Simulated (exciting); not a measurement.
# A series of single points on ZnRe$_{2}$

System: ZnRe$_{2}$ (Fm-3m, 3 atoms in the cell).
Method: Kohn-Sham DFT of a periodic cell, PBE, all-electron LAPW+lo, shipped species files, no spin polarisation (exciting sodium).

The 7 runs differ only in the geometry, by an even scaling of the cell at fixed fractional positions. The structure was made by swapping elements on the sites of another compound; it need not be a known phase.

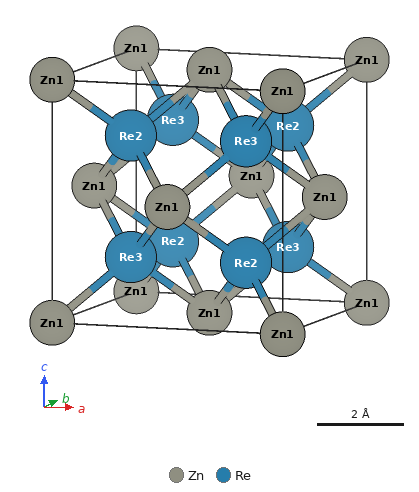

Figure 1. The structure of run 4 (ball-and-stick view of the cell 4 times as large as that of the calculation, set on its symmetry axes, seen slightly off an axis; atoms are numbered from 1 in the order of the input). An atom can appear more than once, as a periodic image.

**Input of run 4**
```
<input>
  <title>ZnRe2</title>
  <structure speciespath="./" tshift="false">
    <crystal scale="1">
      <basevect>0.000000000000 5.435999398181 5.435999398181</basevect>
      <basevect>5.435999398181 0.000000000000 5.435999398181</basevect>
      <basevect>5.435999398181 5.435999398181 0.000000000000</basevect>
    </crystal>
    <species speciesfile="Zn.xml" rmt="2">
      <atom coord="0.000000000000 0.000000000000 0.000000000000"/>
    </species>
    <species speciesfile="Re.xml" rmt="2.3">
      <atom coord="0.750000000000 0.750000000000 0.750000000000"/>
      <atom coord="0.250000000000 0.250000000000 0.250000000000"/>
    </species>
  </structure>
  <groundstate do="fromscratch" ngridk="8 8 8" rgkmax="9" gmaxvr="14" lmaxapw="10" lmaxmat="10" lmaxvr="8" xctype="GGA_PBE" stype="Fermi Dirac" swidth="0.00183747" nempty="20" ValenceRelativity="iora*" epsengy="1e-05" epspot="1e-05" maxscl="60" tforce="true" outputlevel="normal"/>
</input>
```

Command:
```bash
OMP_NUM_THREADS=1 exciting_smp
```

Lattice vectors (Å) and fractional positions of run 4:
```
   0.000000    2.876607    2.876607
   2.876607    0.000000    2.876607
   2.876607    2.876607    0.000000
Zn  0.000000  0.000000  0.000000
Re  0.750000  0.750000  0.750000
Re  0.250000  0.250000  0.250000
```

Run 5 has the same physical settings and fractional positions; its lattice vectors (Å) are:
```
   0.000000    2.895658    2.895658
   2.895658    0.000000    2.895658
   2.895658    2.895658    0.000000
```

**Results, with one run withheld**

```tsv
run	volume per atom (Å³)	free energy per atom, from the lowest run given (meV)
1	14.917	80.54
2	15.234	43.61
3	15.552	18.47
4	15.869	4.03
5	16.186	?
6	16.504	0.00
7	16.821	10.80
```

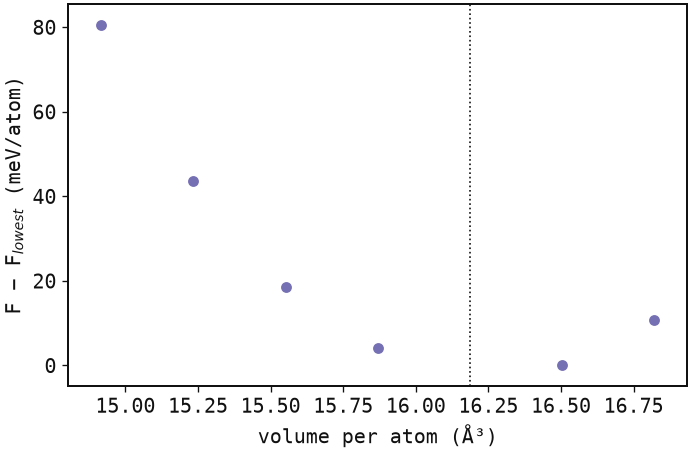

Figure 2. Free energy per atom of the runs given; the dotted line marks run 5.

Estimate the energy of run 5 from the others.

A cubic polynomial in V^(−2/3) (the Birch–Murnaghan form), fitted to the 6 runs given, misses them by at most 0.46 meV per atom. With x = V^(−2/3) − 0.15887 Å⁻², it reads F = 6.3248 + 5879.4 x + 9.9966e+05 x² + 2.5984e+05 x³ (meV per atom). At run 5 it gives −2.20 meV per atom, and the run itself gives −1.22. The fit has its minimum at 16.241 Å³ per atom, where V d²F/dV² gives 213 GPa: the bulk modulus at this level, since symmetry fixes the shape and the positions. The fit misses that run by 0.98 meV per atom.

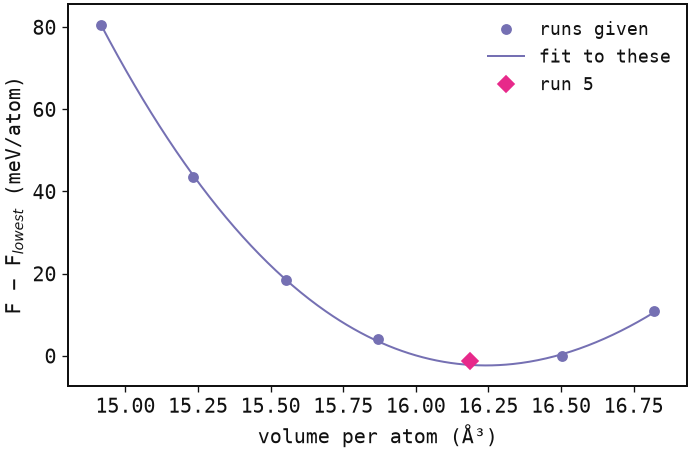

Figure 3. The fit and the withheld run.

**Some lines of the output (run 5)**
```
[...]
 Absolute change in total energy   (target) :  0.355195E-04  ( 0.100000E-04)
 Total energy                               :    -35232.01914836
 Fermi energy                               :         0.43761830
 DOS at Fermi energy (states/Ha/cell)       :       117.90202272
 Absolute change in total energy   (target) :  0.146695E-03  ( 0.100000E-04)
 Total energy                               :    -35232.01915648
 Fermi energy                               :         0.43761831
 DOS at Fermi energy (states/Ha/cell)       :       117.90202095
 Absolute change in total energy   (target) :  0.812787E-05  ( 0.100000E-04)
 Total energy                               :    -35232.01916168
 DOS at Fermi energy (states/Ha/cell)       :       117.90201816
 Absolute change in total energy   (target) :  0.520006E-05  ( 0.100000E-04)
 Total energy                               :    -35232.01915854
 DOS at Fermi energy (states/Ha/cell)       :       117.90201774
```

Notes: Spin–orbit coupling is left out, which matters for Re.

Wall times with 3 atoms in the input: PBE equation of state (6 runs), 3.8 to 4.6 min each; PBE single point, 4.8 min. They ran on one thread of Arm Neoverse V2. Each time covers all that its run computed. The hosts were shared with other jobs.
